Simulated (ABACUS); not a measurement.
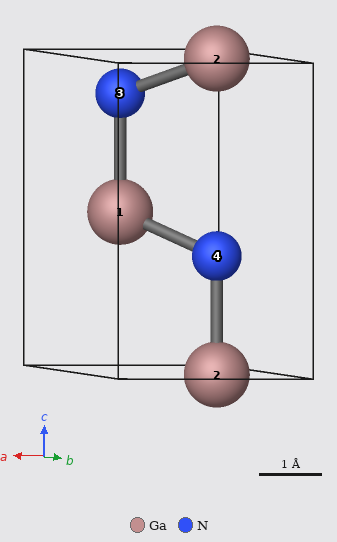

**Figure 1.** The structure as given in the input (ball-and-stick view of the cell of the calculation, seen at an oblique angle; atoms are numbered from 1 in the order of the input).

## Band-structure run, with input and output: GaN (part 1 of 2)

System: GaN (P6₃mc, 4 atoms in the cell).
Method: Kohn-Sham DFT of a periodic cell, PBE, PseudoDojo NC SR 0.5 PBE standard, no spin polarisation (ABACUS 3.10.1).

The structure derives from an entry of the Crystallography Open Database. It belongs to a series of runs on one base structure; here: bands on the converged density.

The input
```
INPUT_PARAMETERS
suffix              GaN
calculation         nscf
basis_type          lcao
pseudo_dir          ./
orbital_dir         ./
symmetry            -1
dft_functional      pbe
ecutwfc             100.0
pseudo_rcut         10
nspin               1
nbands              28
ks_solver           scalapack_gvx
smearing_method     fd
smearing_sigma      0.00367493
scf_thr             1e-07
scf_nmax            100
mixing_type         broyden
mixing_beta         0.7
init_chg            file
out_band            1
```

File STRU
```
ATOMIC_SPECIES
Ga 69.7230 Ga.upf
N 14.0070 N.upf

NUMERICAL_ORBITAL
Ga_confined-atom_8au_3s3p3d1f.orb
N_confined-atom_6au_3s3p2d1f.orb

LATTICE_CONSTANT
1.8897261246

LATTICE_VECTORS
3.1800000000 0.0000000000 0.0000000000
-1.5900000000 2.7539607840 0.0000000000
0.0000000000 0.0000000000 5.1660000000

ATOMIC_POSITIONS
Direct

Ga
0.0
2
0.6666666667 0.3333333333 0.5000000000 1 1 1
0.3333333333 0.6666666667 0.0000000000 1 1 1

N
0.0
2
0.6666666667 0.3333333333 0.8750000000 1 1 1
0.3333333333 0.6666666667 0.3750000000 1 1 1
```

File KPT
```
K_POINTS
12
Line
0.00000000 0.00000000 0.00000000 10 // G
0.50000000 0.00000000 0.00000000 10 // M
0.33333333 0.33333333 0.00000000 10 // K
0.00000000 0.00000000 0.00000000 10 // G
0.00000000 0.00000000 0.50000000 10 // A
0.50000000 0.00000000 0.50000000 10 // L
0.33333333 0.33333333 0.50000000 10 // H
0.00000000 0.00000000 0.50000000 1 // A
0.50000000 0.00000000 0.50000000 10 // L
0.50000000 0.00000000 0.00000000 1 // M
0.33333333 0.33333333 0.00000000 10 // K
0.33333333 0.33333333 0.50000000 1 // H
```

Hardware: 4 threads of AMD EPYC (Zen 5), 16 GiB of memory available, shared host.

Run as:
```bash
OMP_NUM_THREADS=1 mpirun -np 4 abacus > log
```

The program's output
```
ABACUS v3.10.1

               Atomic-orbital Based Ab-initio Computation at UStc

 ------------------------------------------------------------------------------------

 READING GENERAL INFORMATION
                           global_out_dir = OUT.GaN/
                           global_in_card = INPUT
                               pseudo_dir = ./
                              orbital_dir = ./
                                    DSIZE = 4
                                    GSIZE = 1

 READING UNITCELL INFORMATION
                                    ntype = 2
                  lattice constant (Bohr) = 1.88973
              lattice constant (Angstrom) = 1

 READING ATOM TYPE 1
                               atom label = Ga
                      L=0, number of zeta = 3
                      L=1, number of zeta = 3
                      L=2, number of zeta = 3
                      L=3, number of zeta = 1
             number of atom for this type = 2

 READING ATOM TYPE 2
                               atom label = N
                      L=0, number of zeta = 3
                      L=1, number of zeta = 3
                      L=2, number of zeta = 2
                      L=3, number of zeta = 1
             number of atom for this type = 2

                        TOTAL ATOM NUMBER = 4
DIRECT COORDINATES
    atom                   x                   y                   z     mag                  vx                  vy                  vz
taud_Ga1            0.6666666667        0.3333333333        0.5000000000  0.0000        0.0000000000        0.0000000000        0.0000000000
taud_Ga2            0.3333333333        0.6666666667        0.0000000000  0.0000        0.0000000000        0.0000000000        0.0000000000
taud_N1            0.6666666667        0.3333333333        0.8750000000  0.0000        0.0000000000        0.0000000000        0.0000000000
taud_N2            0.3333333333        0.6666666667        0.3750000000  0.0000        0.0000000000        0.0000000000        0.0000000000

                          Volume (Bohr^3) = 305.306
                             Volume (A^3) = 45.2417

 Lattice vectors: (Cartesian coordinate: in unit of a_0)
                +3.18                  +0                  +0
                -1.59            +2.75396                  +0
                   +0                  +0              +5.166
 Reciprocal vectors: (Cartesian coordinate: in unit of 2 pi/a_0)
            +0.314465           +0.181557                  -0
                   -0           +0.363113                  -0
                   +0                  -0           +0.193573
 The esolver type has been set to : ksdft_lcao

                PAO radial cut off (Bohr) = 10

 Read in pseudopotential file is Ga.upf
                     pseudopotential type = NC
          exchange-correlation functional = PBE
                 nonlocal core correction = 1
                        valence electrons = 13
                                     lmax = 2
                           number of zeta = 3
                     number of projectors = 6
                           L of projector = 0
                           L of projector = 0
                           L of projector = 1
                           L of projector = 1
                           L of projector = 2
                           L of projector = 2
                PAO radial cut off (Bohr) = 10

 Read in pseudopotential file is N.upf
                     pseudopotential type = NC
          exchange-correlation functional = PBE
                 nonlocal core correction = 1
                        valence electrons = 5
                                     lmax = 1
                           number of zeta = 2
                     number of projectors = 4
                           L of projector = 0
                           L of projector = 0
                           L of projector = 1
                           L of projector = 1
     initial pseudo atomic orbital number = 26

 SETUP THE ELECTRONS NUMBER
            electron number of element Ga = 13
      total electron number of element Ga = 26
             electron number of element N = 5
       total electron number of element N = 10
            AUTOSET number of electrons:  = 36
                           occupied bands = 18
                                   NLOCAL = 126
                                   NBANDS = 28
                                   NBANDS = 28
                                   NLOCAL = 126

%%%%%%%%%%%%%%%%%%%%%%%%%%%%%%%%%%%%%%%%%%%%%%%%%%%%%%%%%%%%%%%%%%%%%%%%%%%%%%%%%%%%%%%%%%%%%%%%%%%%%%%%%%
 Warning: the number of valence electrons in pseudopotential > 3 for Ga: [Ar] 3d10 4s2 4p1
 Pseudopotentials with additional electrons can yield (more) accurate outcomes, but may be less efficient.
 If you're confident that your chosen pseudopotential is appropriate, you can safely ignore this warning.
%%%%%%%%%%%%%%%%%%%%%%%%%%%%%%%%%%%%%%%%%%%%%%%%%%%%%%%%%%%%%%%%%%%%%%%%%%%%%%%%%%%%%%%%%%%%%%%%%%%%%%%%%%

 SETUP THE PLANE WAVE BASIS
 energy cutoff for charge/potential (unit:Ry) = 400
            fft grid for charge/potential = [ 40, 40, 64 ]
                        fft grid division = [ 5, 5, 4 ]
        big fft grid for charge/potential = [ 8, 8, 16 ]
                                     nbxx = 256
                                     nrxx = 25600

 SETUP PLANE WAVES FOR CHARGE/POTENTIAL
                    number of plane waves = 41217
                         number of sticks = 1003

 PARALLEL PW FOR CHARGE/POTENTIAL
     PROC   COLUMNS(POT)             PW
        1            251          10307
        2            251          10303
        3            250          10302
        4            251          10305
 --------------- sum -------------------
        4           1003          41217
                            number of |g| = 1824
                                  max |g| = 36.1715
                                  min |g| = 0

----------- Double Check Mixing Parameters Begin ------------
mixing_type: broyden
mixing_beta: 0.7
mixing_gg0: 1
mixing_gg0_min: 0.1
mixing_ndim: 8
----------- Double Check Mixing Parameters End ------------

 SETUP K-POINTS
                                    nspin = 1
                                   nkstot = 93
K-POINTS DIRECT COORDINATES
 KPOINTS    DIRECT_X    DIRECT_Y    DIRECT_Z  WEIGHT
       1  0.00000000  0.00000000  0.00000000  1.0000
       2  0.05000000  0.00000000  0.00000000  1.0000
       3  0.10000000  0.00000000  0.00000000  1.0000
       4  0.15000000  0.00000000  0.00000000  1.0000
       5  0.20000000  0.00000000  0.00000000  1.0000
       6  0.25000000  0.00000000  0.00000000  1.0000
       7  0.30000000  0.00000000  0.00000000  1.0000
       8  0.35000000  0.00000000  0.00000000  1.0000
       9  0.40000000  0.00000000  0.00000000  1.0000
      10  0.45000000  0.00000000  0.00000000  1.0000
      11  0.50000000  0.00000000  0.00000000  1.0000
      12  0.48333333  0.03333333  0.00000000  1.0000
      13  0.46666667  0.06666667  0.00000000  1.0000
      14  0.45000000  0.10000000  0.00000000  1.0000
      15  0.43333333  0.13333333  0.00000000  1.0000
      16  0.41666666  0.16666666  0.00000000  1.0000
      17  0.40000000  0.20000000  0.00000000  1.0000
      18  0.38333333  0.23333333  0.00000000  1.0000
      19  0.36666666  0.26666666  0.00000000  1.0000
      20  0.35000000  0.30000000  0.00000000  1.0000
      21  0.33333333  0.33333333  0.00000000  1.0000
      22  0.30000000  0.30000000  0.00000000  1.0000
      23  0.26666666  0.26666666  0.00000000  1.0000
      24  0.23333333  0.23333333  0.00000000  1.0000
      25  0.20000000  0.20000000  0.00000000  1.0000
      26  0.16666666  0.16666666  0.00000000  1.0000
      27  0.13333333  0.13333333  0.00000000  1.0000
      28  0.10000000  0.10000000  0.00000000  1.0000
      29  0.06666667  0.06666667  0.00000000  1.0000
      30  0.03333333  0.03333333  0.00000000  1.0000
[... 63 further k points ...]

           k-point number in this process = 93
       minimum distributed K point number = 93

[... K-POINTS CARTESIAN COORDINATES: 93 rows ...]

[... K-POINTS DIRECT COORDINATES: 93 rows ...]

 SETUP PLANE WAVES FOR WAVE FUNCTIONS
     energy cutoff for wavefunc (unit:Ry) = 100
              fft grid for wave functions = [ 40, 40, 64 ]
                    number of plane waves = 6423
                         number of sticks = 295

 PARALLEL PW FOR WAVE FUNCTIONS
     PROC   COLUMNS(POT)             PW
        1             73           1605
        2             74           1606
        3             74           1606
        4             74           1606
 --------------- sum -------------------
        4            295           6423

 SET NONLOCAL PSEUDOPOTENTIAL PROJECTORS
 SET NONLOCAL PSEUDOPOTENTIAL PROJECTORS
 max number of nonlocal projetors among all species is 6

 -------------------------------------------
 NONSELF-CONSISTENT
 -------------------------------------------

 SETUP SEARCHING RADIUS FOR PROGRAM TO SEARCH ADJACENT ATOMS
                  longest orb rcut (Bohr) = 8
   longest nonlocal projector rcut (Bohr) = 1.94
                     search radius (Bohr) = 19.9
              searching radius is (Bohr)) = 19.9
         searching radius unit is (Bohr)) = 1.89
                         PeriodicBoundary = 1
                        Radius(unit:lat0) = 10.5
                                   glayer = [ 5, 5, 4 ]
                             glayer_minus = [ 4, 4, 3 ]

Find the coordinate range of the input atom(unit:lat0).
                                  min_tau = [ -19.1, -10.1, -15.5 ]
                                  max_tau = [ 20.7, 12.9, 20 ]
                                BoxNumber = [ 9, 9, 7 ]
```
